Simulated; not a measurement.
# Charge state 0 of Na_Mg in MgO (Fm-3m)

Aim: the structure, spin and electronic states of Na_Mg in MgO (Fm-3m) with charge 0. The model is a cell of 54 host atoms with 1 Mg taken out and 1 Na put in.

Calculated with an electronic-structure code; plane-wave PAW DFT, r2SCAN; relaxation and single points of a defect supercell.

**1. Set-up**

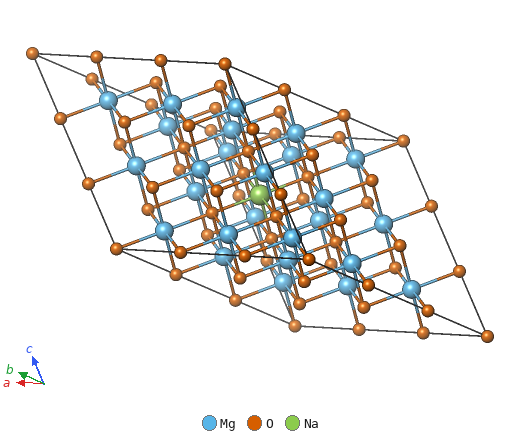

The starting structure, seen from a free direction (magnesium blue, oxygen orange, sodium green). Bonds to atoms that aren't drawn are left out. Some periodic images of atoms are drawn too.

The cell holds 54 atoms: 26 Mg, 27 O and 1 Na. Its edges and angles: a = 8.925 Å, b = 8.925 Å, c = 8.925 Å, α = 60.0°, β = 60.0°, γ = 60.0°. It derives from MgO (space group Fm-3m). Nearest the centre at fractional (0.667, 0.667, 0.333): Na51 at 0.00 Å, O28 at 2.10 Å, O44 at 2.10 Å, O32 at 2.10 Å, O34 at 2.10 Å, O46 at 2.10 Å, O50 at 2.10 Å, Mg9 at 2.98 Å.

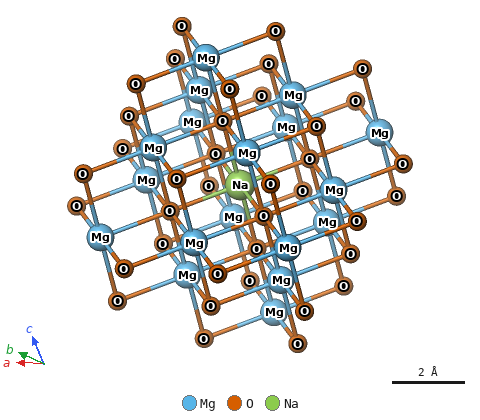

The atoms within 5 Å of the centre.

Known beforehand: the electronic dielectric constant, 3.24, and the static one, 10.37, from a response run on this crystal (DFPT, PBEsol) at that run's own cell.

The cell's shortest repeat is 8.9 Å.

The run is spin-polarised, with the moment locked to 1 μB.

**2. Relaxing the atoms, r2SCAN**

Random displacements of about 0.05 Å break the site symmetry at the start, so that the relaxation can reach a distorted minimum if there is one. Forces are taken at one point at (¼, ¼, ¼). The electron count is odd, so at least one spin is unpaired; this run locks the moment at 1 μB.

Input file q0_M1.relax/input.yaml:

```yaml
crystal:
  lattice:
    - [0.0, 6.31124291, 6.31124291]
    - [6.31124291, 0.0, 6.31124291]
    - [6.31124291, 6.31124291, 0.0]
  atoms:
    - { symbol: Mg, position: [0.0, 0.0, 0.0] }
    - { symbol: O, position: [0.16666667, 0.16666667, 0.16666667] }
    - { symbol: Mg, position: [0.0, 0.0, 0.33333333] }
    - { symbol: O, position: [0.16666667, 0.16666667, 0.5] }
    - { symbol: Mg, position: [0.0, 0.0, 0.66666667] }
    - { symbol: O, position: [0.16666667, 0.16666667, 0.83333333] }
    - { symbol: Mg, position: [0.0, 0.33333333, 0.0] }
    - { symbol: O, position: [0.16666667, 0.5, 0.16666667] }
    - { symbol: Mg, position: [0.0, 0.33333333, 0.33333333] }
    - { symbol: O, position: [0.16666667, 0.5, 0.5] }
    - { symbol: Mg, position: [0.0, 0.33333333, 0.66666667] }
    - { symbol: O, position: [0.16666667, 0.5, 0.83333333] }
    - { symbol: Mg, position: [0.0, 0.66666667, 0.0] }
    - { symbol: O, position: [0.16666667, 0.83333333, 0.16666667] }
    - { symbol: Mg, position: [0.0, 0.66666667, 0.33333333] }
    - { symbol: O, position: [0.16666667, 0.83333333, 0.5] }
    - { symbol: Mg, position: [0.0, 0.66666667, 0.66666667] }
    - { symbol: O, position: [0.16666667, 0.83333333, 0.83333333] }
    - { symbol: Mg, position: [0.33333333, 0.0, 0.0] }
    - { symbol: O, position: [0.5, 0.16666667, 0.16666667] }
    - { symbol: Mg, position: [0.33333333, 0.0, 0.33333333] }
    - { symbol: O, position: [0.5, 0.16666667, 0.5] }
    - { symbol: Mg, position: [0.33333333, 0.0, 0.66666667] }
    - { symbol: O, position: [0.5, 0.16666667, 0.83333333] }
    - { symbol: Mg, position: [0.33333333, 0.33333333, 0.0] }
    - { symbol: O, position: [0.5, 0.5, 0.16666667] }
    - { symbol: Mg, position: [0.33333333, 0.33333333, 0.33333333] }
    - { symbol: O, position: [0.5, 0.5, 0.5] }
    - { symbol: Mg, position: [0.33333333, 0.33333333, 0.66666667] }
    - { symbol: O, position: [0.5, 0.5, 0.83333333] }
    - { symbol: Mg, position: [0.33333333, 0.66666667, 0.0] }
    - { symbol: O, position: [0.5, 0.83333333, 0.16666667] }
    - { symbol: Mg, position: [0.33333333, 0.66666667, 0.33333333] }
    - { symbol: O, position: [0.5, 0.83333333, 0.5] }
    - { symbol: Mg, position: [0.33333333, 0.66666667, 0.66666667] }
    - { symbol: O, position: [0.5, 0.83333333, 0.83333333] }
    - { symbol: Mg, position: [0.66666667, 0.0, 0.0] }
    - { symbol: O, position: [0.83333333, 0.16666667, 0.16666667] }
    - { symbol: Mg, position: [0.66666667, 0.0, 0.33333333] }
    - { symbol: O, position: [0.83333333, 0.16666667, 0.5] }
    - { symbol: Mg, position: [0.66666667, 0.0, 0.66666667] }
    - { symbol: O, position: [0.83333333, 0.16666667, 0.83333333] }
    - { symbol: Mg, position: [0.66666667, 0.33333333, 0.0] }
    - { symbol: O, position: [0.83333333, 0.5, 0.16666667] }
    - { symbol: Mg, position: [0.66666667, 0.33333333, 0.33333333] }
    - { symbol: O, position: [0.83333333, 0.5, 0.5] }
    - { symbol: Mg, position: [0.66666667, 0.33333333, 0.66666667] }
    - { symbol: O, position: [0.83333333, 0.5, 0.83333333] }
    - { symbol: Mg, position: [0.66666667, 0.66666667, 0.0] }
    - { symbol: O, position: [0.83333333, 0.83333333, 0.16666667] }
    - { symbol: Na, position: [0.66666667, 0.66666667, 0.33333333] }
    - { symbol: O, position: [0.83333333, 0.83333333, 0.5] }
    - { symbol: Mg, position: [0.66666667, 0.66666667, 0.66666667] }
    - { symbol: O, position: [0.83333333, 0.83333333, 0.83333333] }
  host:
    repeats: [3, 3, 3]
    atoms:
      - { symbol: Mg, position: [0.0, 0.0, 0.0] }
      - { symbol: O, position: [0.5, 0.5, 0.5] }
basis:
  ecutwfc: 500
  xc_grid: 2
hamiltonian:
  xc: r2scan
  pseudopotentials: { kind: paw, paw: { folder: soft_1 } }
kpoints:
  mp_grid: { grid: [1, 1, 1], shift: [0.25, 0.25, 0.25] }
magnetization:
  spin_polarized: true
  initial_magnetization: 1
  spin_locking: { lock_magnetization: hard }
scf:
  occupations: { method: fixed }
  max_iter: 100
output:
  forces: true
  charged_corrections:
    epsilon: 3.24
    static_epsilon: 10.37
    defect_position: [0.666667, 0.666667, 0.333333]
relax:
  f_tol: 0.02
  max_steps: 80
  random_displacement: { amplitude: 0.05, seed: 9255 }
checkpoint:
  write: "../q0_M1.relax.run"
  compress: false
  write_wavefunctions: true
  write_every: 100000
```

The run is started by

```console
dft run input.yaml --threads 4 --pin off --max-ram 7536MiB --backend cpu --events-out ev --progress --plain --runs-dir out
```

Numbers of over 12 decimals in the logs are rounded to 6 here.

The log of the run:

```text
[... repeated set-up lines and file paths are left out, and long positions are rounded to six places ...]
Warning: This run holds its total moment fixed (magnetization.spin_locking.lock_magnetization: hard) and mixes its density by anderson or broyden (scf.mixing.algorithm, typed or taken by auto). [...]
Engine: dft, x86_64-unknown-linux-gnu
Pseudopotentials: kind: paw
Pseudopotential: Mg, paw, valence charge 10, recommended cutoff 500 eV (meta_gga), soft_1/Mg.paw
Pseudopotential: O, paw, valence charge 6, recommended cutoff 500 eV (meta_gga), soft_1/O.paw
Pseudopotential: Na, paw, valence charge 9, recommended cutoff 500 eV (meta_gga), soft_1/Na.paw
Functional definition: r2SCAN
  parameter k0 = 0.174
  parameter k1 = 0.065
  parameter a1 = 4.9479
  exchange = r2scan_x(k0 = k0, k1 = k1, a1 = a1)
  correlation = r2scan_c
Crystal: 54 atoms, lattice volume = 502.776 Å³
Basis set: ecut = 500 eV, 12675 PW (Γ), exchange–correlation on 144×144×144 points (8 copies of the dense FFT grid, shifted against one another)
Bands: 270, of which v1, the nominal top of the filled ones, is band 216 counted from 1 (215 counted from 0)
Symmetry: 1 space group operations
k-points: 1
Non-local potential: Mg, projectors of the file, l = 0: 3, l = 1: 2, l = 2: 1
Non-local potential: O, projectors of the file, l = 0: 2, l = 1: 2, l = 2: 1
Non-local potential: Na, projectors of the file, l = 0: 3, l = 1: 2, l = 2: 1
PAW form: soft (Blöchl's): semilocal exchange-correlation on the pseudo side does not see the compensation charge
PAW frozen core: Mg, regenerated for the run's functional (the file was generated under x = pbe(κ = 0.804, μ = 0.219515), c = pbe(β = 0.066725))
PAW frozen core: O, regenerated for the run's functional (the file was generated under x = pbe(κ = 0.804, μ = 0.219515), c = pbe(β = 0.066725))
PAW frozen core: Na, regenerated for the run's functional (the file was generated under x = pbe(κ = 0.804, μ = 0.219515), c = pbe(β = 0.066725))
PAW one-centre angular grid: Mg, 302 points (default); XC on 224 Gauss nodes
PAW one-centre angular grid: O, 302 points (default); XC on 160 Gauss nodes
PAW one-centre angular grid: Na, 302 points (default); XC on 317 of its mesh's 2451 points in the sphere
Initial density: superposition of atomic densities (chi_scale 0.1, normalization cell, long waves kept (reshape's long-wave potential 0.03 eV rms))
Starting moments: Σ|m| = 1 μB on 54 of 54 sites
Initial wavefunctions: pseudopotential atomic-orbital guess
Functional: x = r2scan, c = r2scan; τ floored in thin density (d = 2e-4 eV/Å³)
SCF iter   1: F=—  HF=-66999.341955 eV  |F-HF|=—  |Δ(HF+E_count)|=         —  Δρ=4.24e-2 (↑3.89e-2 ↓4.24e-2)  dr2=1.88e1  dr2_τ=4.56e-1  dr2_m=5.67e-2  M=1.000 μB ∫|m|=1.036 μB  β_m=1.20  ethr=3.10e-3  ⟨swp⟩=5.0  Hψ=1534  notcnv=0  defer=104
preconditioner: auto → Resta (q_TF=auto, 2.659 Å⁻¹)  ε∞=3.0  [insulator: Δε(μ)=0.006 eV  Ē_g=17.059 eV  n_scr=168 (ndim 8)  ℏωp=24.3 eV  f_vac=0.000  ε∞_Penn≈3.0]
spin=Collinear: Resta preconditioning applied to the charge; magnetization (m = ρ↑ − ρ↓) channel mixes plain (no charge-response kernel on spin).
SCF iter   2: F=—  HF=-67004.753351 eV  |F-HF|=—  |Δ(HF+E_count)|=    5.41e0  Δρ=2.85e-2 (↑2.85e-2 ↓2.81e-2)  dr2=9.41e0  dr2_τ=9.33e-2  dr2_m=2.80e-2  M=1.000 μB ∫|m|=1.175 μB  β_m=1.20  ethr=3.10e-3  ⟨swp⟩=2.0  Hψ=801  notcnv=0  defer=105  κ⁻¹=1.0e0(r=1)
SCF iter   3: F=—  HF=-67008.193374 eV  |F-HF|=—  |Δ(HF+E_count)|=    3.44e0  Δρ=1.20e-2 (↑1.12e-2 ↓1.20e-2)  dr2=1.69e0  dr2_τ=2.97e-2  dr2_m=2.77e-2  M=1.000 μB ∫|m|=1.220 μB  β_m=1.20  ethr=2.18e-3  ⟨swp⟩=2.0  Hψ=835  notcnv=0  defer=100  κ⁻¹=1.5e-1(r=2)
SCF iter   4: F=—  HF=-67009.465220 eV  |F-HF|=—  |Δ(HF+E_count)|=    1.27e0  Δρ=6.28e-3 (↑4.97e-3 ↓6.28e-3)  dr2=3.02e-1  dr2_τ=6.39e-3  dr2_m=1.62e-2  M=1.000 μB ∫|m|=1.193 μB  β_m=1.20  ethr=3.93e-4  ⟨swp⟩=2.5  Hψ=860  notcnv=0  defer=105  κ⁻¹=3.5e-2(r=3)
SCF iter   5: F=—  HF=-67009.599588 eV  |F-HF|=—  |Δ(HF+E_count)|=   1.34e-1  Δρ=4.74e-3 (↑3.67e-3 ↓4.74e-3)  dr2=1.56e-1  dr2_τ=2.70e-3  dr2_m=8.20e-3  M=1.000 μB ∫|m|=1.189 μB  β_m=1.20  ethr=7.02e-5  ⟨swp⟩=2.0  Hψ=686  notcnv=0  defer=105  κ⁻¹=1.5e-2(r=4)
SCF iter   6: F=—  HF=-67009.634911 eV  |F-HF|=—  |Δ(HF+E_count)|=   3.53e-2  Δρ=3.11e-3 (↑2.75e-3 ↓3.11e-3)  dr2=7.63e-2  dr2_τ=1.07e-3  dr2_m=9.42e-4  M=1.000 μB ∫|m|=1.184 μB  β_m=1.20  ethr=3.61e-5  ⟨swp⟩=2.0  Hψ=626  notcnv=0  defer=105  κ⁻¹=4.3e-3(r=5)
SCF iter   7: F=—  HF=-67009.664140 eV  |F-HF|=—  |Δ(HF+E_count)|=   2.92e-2  Δρ=2.93e-3 (↑1.52e-3 ↓2.93e-3)  dr2=6.86e-2  dr2_τ=1.22e-3  dr2_m=7.81e-3  M=1.000 μB ∫|m|=1.178 μB  β_m=1.20  ethr=1.77e-5  ⟨swp⟩=2.5  Hψ=831  notcnv=0  defer=105  κ⁻¹=1.2e-3(r=6)
SCF iter   8: F=—  HF=-67009.664496 eV  |F-HF|=—  |Δ(HF+E_count)|=   3.55e-4  Δρ=1.25e-3 (↑1.25e-3 ↓1.10e-3)  dr2=1.32e-2  dr2_τ=2.04e-4  dr2_m=3.95e-4  M=1.000 μB ∫|m|=1.176 μB  β_m=1.20  ethr=1.59e-5  ⟨swp⟩=2.0  Hψ=537  notcnv=0  defer=105  κ⁻¹=9.4e-4(r=7)
SCF iter   9: F=—  HF=-67009.671213 eV  |F-HF|=—  |Δ(HF+E_count)|=   6.72e-3  Δρ=1.61e-3 (↑4.82e-4 ↓1.61e-3)  dr2=1.93e-2  dr2_τ=3.64e-4  dr2_m=2.72e-3  M=1.000 μB ∫|m|=1.172 μB  β_m=1.20  ethr=3.07e-6  ⟨swp⟩=2.0  Hψ=626  notcnv=0  defer=105  κ⁻¹=2.4e-4(r=8)
SCF iter  10: F=—  HF=-67009.671425 eV  |F-HF|=—  |Δ(HF+E_count)|=   2.12e-4  Δρ=2.54e-4 (↑2.54e-4 ↓2.37e-4)  dr2=5.40e-4  dr2_τ=1.58e-5  dr2_m=4.43e-5  M=1.000 μB ∫|m|=1.170 μB  β_m=1.20  ethr=3.07e-6  ⟨swp⟩=2.0  Hψ=548  notcnv=0  defer=105  κ⁻¹=2.2e-4(r=8)
SCF iter  11: F=—  HF=-67009.672539 eV  |F-HF|=—  |Δ(HF+E_count)|=   1.11e-3  Δρ=1.56e-4 (↑1.26e-4 ↓1.56e-4)  dr2=2.21e-4  dr2_τ=5.68e-6  dr2_m=1.17e-5  M=1.000 μB ∫|m|=1.169 μB  β_m=1.20  ethr=1.25e-7  ⟨swp⟩=2.0  Hψ=920  notcnv=0  defer=100  κ⁻¹=1.2e-4(r=8)
SCF iter  12: F=—  HF=-67009.672672 eV  |F-HF|=—  |Δ(HF+E_count)|=   1.34e-4  Δρ=8.64e-5 (↑8.56e-5 ↓8.64e-5)  dr2=6.51e-5  dr2_τ=2.27e-6  dr2_m=3.53e-6  M=1.000 μB ∫|m|=1.170 μB  β_m=1.20  ethr=5.12e-8  ⟨swp⟩=2.0  Hψ=826  notcnv=0  defer=101  κ⁻¹=2.6e-4(r=8)
SCF iter  13: F=—  HF=-67009.672735 eV  |F-HF|=—  |Δ(HF+E_count)|=   6.31e-5  Δρ=5.94e-5 (↑5.40e-5 ↓5.94e-5)  dr2=3.18e-5  dr2_τ=7.73e-7  dr2_m=7.28e-7  M=1.000 μB ∫|m|=1.170 μB  β_m=1.20  ethr=1.51e-8  ⟨swp⟩=2.0  Hψ=825  notcnv=0  defer=103  κ⁻¹=4.5e-5(r=8)
SCF iter  14: F=—  HF=-67009.672762 eV  |F-HF|=—  |Δ(HF+E_count)|=   2.69e-5  Δρ=3.80e-5 (↑2.25e-5 ↓3.80e-5)  dr2=8.51e-6  dr2_τ=2.53e-7  dr2_m=1.21e-6  M=1.000 μB ∫|m|=1.169 μB  β_m=1.20  ethr=2.32e-9  ⟨swp⟩=2.0  Hψ=1804  notcnv=0  κ⁻¹=2.1e-5(r=8)
SCF iter  15: F=—  HF=-67009.672765 eV  |F-HF|=—  |Δ(HF+E_count)|=   2.28e-6  Δρ=2.32e-5 (↑1.48e-5 ↓2.32e-5)  dr2=3.13e-6  dr2_τ=4.49e-8  dr2_m=1.90e-7  M=1.000 μB ∫|m|=1.169 μB  β_m=1.20  ethr=1.97e-9  ⟨swp⟩=3.0  Hψ=1150  notcnv=0  κ⁻¹=8.8e-6(r=8)
SCF iter  16: F=—  HF=-67009.672765 eV  |F-HF|=—  |Δ(HF+E_count)|=   7.79e-7  Δρ=1.71e-5 (↑1.02e-5 ↓1.71e-5)  dr2=1.78e-6  dr2_τ=2.18e-8  dr2_m=1.17e-7  M=1.000 μB ∫|m|=1.169 μB  β_m=1.20  ethr=7.25e-10  ⟨swp⟩=3.0  Hψ=1251  notcnv=0  κ⁻¹=7.0e-6(r=8)
SCF iter  17: F=-67009.672766 eV  HF=-67009.672766 eV  |F-HF|=1.28e-7  |Δ(HF+E_count)|=   6.14e-7  Δρ=8.78e-6 (↑6.52e-6 ↓8.78e-6)  dr2=5.83e-7  dr2_τ=5.60e-9  dr2_m=1.33e-8  M=1.000 μB ∫|m|=1.169 μB  ethr=4.14e-10  ⟨swp⟩=3.0  Hψ=1092  notcnv=0
SCF 1 converged in 17 iterations: F = -67009.672766 eV  dr2 = 5.83e-7
  greatest PAW one-centre occupation: 1.002 electrons in one spin orbital (limit 2), on the Na atom at site 50 (counted from 0), in its partial waves of l = 0
relax step   1: F+E_penalty+E_count = -67009.67276607 eV  Δ(F+E_penalty+E_count) = +0.000e0 eV  max|allowed force component| = 2.612e0 eV/Å  Δτ_max = 0.0000 Å  (17 SCF iters, dr2 threshold 1.00e-5 eV, accepted)
[... the SCF cycles and remarks between the steps are left out from here to the last step ...]
relax step   2: F+E_penalty+E_count = -67010.64636153 eV  Δ(F+E_penalty+E_count) = -9.736e-1 eV  max|allowed force component| = 1.253e0 eV/Å  Δτ_max = 0.0810 Å  (10 SCF iters, dr2 threshold 1.00e-4 eV, accepted)
relax step   3: F+E_penalty+E_count = -67011.03941066 eV  Δ(F+E_penalty+E_count) = -3.930e-1 eV  max|allowed force component| = 1.606e-1 eV/Å  Δτ_max = 0.0784 Å  (10 SCF iters, dr2 threshold 9.82e-5 eV, accepted)
relax step   4: F+E_penalty+E_count = -67011.04220992 eV  Δ(F+E_penalty+E_count) = -2.799e-3 eV  max|allowed force component| = 9.732e-2 eV/Å  Δτ_max = 0.0128 Å  (13 SCF iters, dr2 threshold 1.61e-6 eV, accepted)
relax step   5: F+E_penalty+E_count = -67011.04396225 eV  Δ(F+E_penalty+E_count) = -1.752e-3 eV  max|allowed force component| = 5.492e-3 eV/Å  Δτ_max = 0.0045 Å  (12 SCF iters, dr2 threshold 5.92e-7 eV, accepted)
iter 1 solved again at ethr=3.46e-12 eV; its pass at ethr=3.10e-3 eV (dr2=1.49e-8 eV) is discarded
SCF iter   1: F=—  HF=-67011.043962 eV  |F-HF|=—  |Δ(HF+E_count)|=         —  Δρ=1.29e-6 (↑1.14e-6 ↓1.29e-6)  dr2=1.48e-8  dr2_τ=2.89e-10  dr2_m=7.22e-10  M=1.000 μB ∫|m|=1.181 μB  β_m=1.20  ethr=3.46e-12  ⟨swp⟩=1.0  Hψ=1312  notcnv=0  defer=93
SCF iter   2: F=-67011.043962 eV  HF=-67011.043962 eV  |F-HF|=3.71e-9  |Δ(HF+E_count)|=   2.59e-9  Δρ=7.81e-7 (↑7.79e-7 ↓7.81e-7)  dr2=5.50e-9  dr2_τ=1.07e-10  dr2_m=7.32e-11  M=1.000 μB ∫|m|=1.181 μB  ethr=3.44e-12  ⟨swp⟩=1.0  Hψ=1086  notcnv=0
SCF 6 converged in 2 iterations: F = -67011.043962 eV  dr2 = 5.50e-9
relax step   6: F+E_penalty+E_count = -67011.04396225 eV  Δ(F+E_penalty+E_count) = -3.987e-9 eV  max|allowed force component| = 5.491e-3 eV/Å  Δτ_max = 0.0000 Å  (2 SCF iters, accepted)
NSCF: frozen V_eff on 1 k-points
the band table was solved once a step of the walk had ended and its energy, with any forces and stress, was formed, with the checks that follow a solve (2224 applications of the Hamiltonian). They found nothing against the state; [...]
iter 1 solved again at ethr=1.28e-12 eV; its pass at ethr=3.10e-3 eV (dr2=5.50e-9 eV) is discarded
SCF iter   1: F=—  HF=-67011.043962 eV  |F-HF|=—  |Δ(HF+E_count)|=         —  Δρ=7.80e-7 (↑7.79e-7 ↓7.80e-7)  dr2=5.49e-9  dr2_τ=1.07e-10  dr2_m=7.42e-11  M=1.000 μB ∫|m|=1.181 μB  β_m=1.20  ethr=1.28e-12  ⟨swp⟩=3.0  Hψ=2071  notcnv=0
SCF iter   2: F=-67011.043962 eV  HF=-67011.043962 eV  |F-HF|=2.12e-9  |Δ(HF+E_count)|=   1.99e-9  Δρ=5.96e-7 (↑5.72e-7 ↓5.96e-7)  dr2=3.19e-9  dr2_τ=5.86e-11  dr2_m=5.28e-11  M=1.000 μB ∫|m|=1.181 μB  ethr=1.27e-12  ⟨swp⟩=2.0  Hψ=931  notcnv=0
SCF 7 converged in 2 iterations: F = -67011.043962 eV  dr2 = 3.19e-9
NSCF: frozen V_eff on 1 k-points
the band table was solved once a step of the walk had ended and its energy, with any forces and stress, was formed, with the checks that follow a solve (1554 applications of the Hamiltonian). They found nothing against the state; [...]
SCF converged after 2 iterations
Stability not checked: this state was not tested for a lower state beside it, because the mixer in use, unlike msr1, does not test its closes by its own steps (another_mixer; see scf.mixing.algorithm and scf.lower_state_search)
Magnetization: 1.0000 μB (216.0000 up, 215.0000 down)
Absolute magnetization: 1.1809 μB (∫|ρ↑−ρ↓|, with the PAW one-centre terms)
Spin contamination: 0.0011 ħ² per cell (⟨S²⟩ above its minimum at these occupations)
Per-site moments (μB) at R_I (Å): [(-5.539278680226689e-5, 0.831103), (0.023576, 0.866056), (-0.0002345, 0.866754), [... 51 left out ...]
Free energy (F): -67011.043962 eV
Harris-Foulkes:  -67011.043962 eV  (|F-HF|=2.12e-9)
Internal energy: -67011.043962 eV  (E = F + TS)
E sigma→0 (E₀):  -67011.043962 eV
Fermi energy:    7.621185 (↑ 7.579955, ↓ 7.621185) eV
--- Per-component energies (eV) ---
  E_band       = -8320.678248
  E_kinetic    = 6646.758838
  E_local      = -45555.008392  (includes V_loc(G=0)·N_el)
  E_nonlocal   = 6747.549601
  E_hartree    = 15141.292625
  E_xc         = -2673.363983
  E_vxc        = -3852.875204  (∫ρ·V_xc dr)
  E_paw        = -12661.937759  (= ΣΔE_a)
  E_vpaw       = -2836.899914  (= ΣTr[D̂ρ^β])
  E_aug_tail   = 0.007641  (compensation charges beyond the density's cutoff)
  E_vtau       = 247.204070  (kinetic-family band-sum trace: ∫τ·v_τ [+ j·A + Jᵃ·Aᵃ] dr)
  E_ewald      = -34654.772444
  E_core_change = -1.570087  (= ΣΔE_core)
  E_smearing   = -0.000000  (= −TS)
  E_closure    = -0.000000  (closes the sum)
  Σ components = -67011.043962   (vs F -67011.043962, Δ=0.00e0)
--- Forces (eV/Å), atoms counted from 1 ---
  atom   1  Mg    -0.00219156     0.00031223    -0.00177352
  atom   2  O     -0.00158308    -0.00403600    -0.00006605
  [... 25 atoms left out ...]
  atom  28  O      0.00305095    -0.00103485    -0.00156167
  [... 3 atoms left out ...]
  atom  32  O      0.00283789    -0.00082650    -0.00058065
  [... 1 atom left out ...]
  atom  34  O     -0.00036100    -0.00346658    -0.00054969
  atom  35  Mg     0.00232242     0.00088216    -0.00042679
  [... 8 atoms left out ...]
  atom  44  O      0.00148661     0.00225966    -0.00088285
  [... 1 atom left out ...]
  atom  46  O     -0.00084955     0.00074823    -0.00065393
  atom  47  Mg     0.00326481    -0.00013468    -0.00082448
  [... 2 atoms left out ...]
  atom  50  O      0.00178115     0.00039844    -0.00011046
  atom  51  Na    -0.00279178    -0.00287752    -0.00077250
  [... 1 atom left out ...]
  atom  53  Mg     0.00056546     0.00322411    -0.00273619
  [... 1 atom left out ...]
  max |Σ_I F_I| component: 3.76e-2 eV/Å
--- Band table (eV) ---
  k-point 0 ↑: bands = ["-67.4009", "-67.4006", "-67.3967", "-67.3965", [... 262 left out ...] "21.1753", "21.3326", "21.4273", "21.4629"]
  k-point 0 ↓: bands = ["-67.4012", "-67.4010", "-67.3971", "-67.3968", [... 262 left out ...] "21.2058", "21.3533", "21.4481", "21.4893"]
--- Relaxed structure (6 steps of the walk, 6 accepted, 0 SCFs on fresh bases) ---
  F+E_penalty+E_count = -67011.04396225 eV   max|allowed force component| = 5.491e-3 eV/Å
  atoms:
    - { symbol: Mg, position: [-1.6915281189895312e-5, 0.001192, 0.000101] }
    - { symbol: O, position: [0.165712, 0.166686, 0.167370] }
    [... 25 atoms left out ...]
    - { symbol: O, position: [0.490906, 0.491879, 0.508828] }
    [... 3 atoms left out ...]
    - { symbol: O, position: [0.490966, 0.841517, 0.158784] }
    [... 1 atom left out ...]
    - { symbol: O, position: [0.490789, 0.841340, 0.508901] }
    - { symbol: Mg, position: [0.334477, 0.666748, 0.665016] }
    [... 8 atoms left out ...]
    - { symbol: O, position: [0.840622, 0.491958, 0.158763] }
    [... 1 atom left out ...]
    - { symbol: O, position: [0.840464, 0.491778, 0.508844] }
    - { symbol: Mg, position: [0.665881, 0.335329, 0.665085] }
    [... 2 atoms left out ...]
    - { symbol: O, position: [0.840547, 0.841393, 0.158783] }
    - { symbol: Na, position: [0.665677, 0.666669, 0.333881] }
    [... 1 atom left out ...]
    - { symbol: Mg, position: [0.665748, 0.666719, 0.665040] }
    [... 1 atom left out ...]
```

Elapsed: 2.3 min, on 4 threads of Intel Xeon Platinum 8375C at 2.90GHz (Ice Lake), shared host; peak memory 2.5 GiB; 8.6 min of CPU time.

(Part 1 of 2 ends here.)

[Logs are printed without paths, hosts, clocks, repeated set-up lines and the standing remarks that a program may print on its own settings, such as how far it seeks lower states.]

[Hosts, paths, dates, database ids (printed as entryN), source tags and the programs' standing remarks are cut or masked in the printed files.]

[A defect's name tells the site on which it was built; relaxed atoms can leave that site.]

[For some hosts the program warned that the k-mesh of the response run may be too coarse for force constants and the static dielectric constant; such warnings are not shown here.]
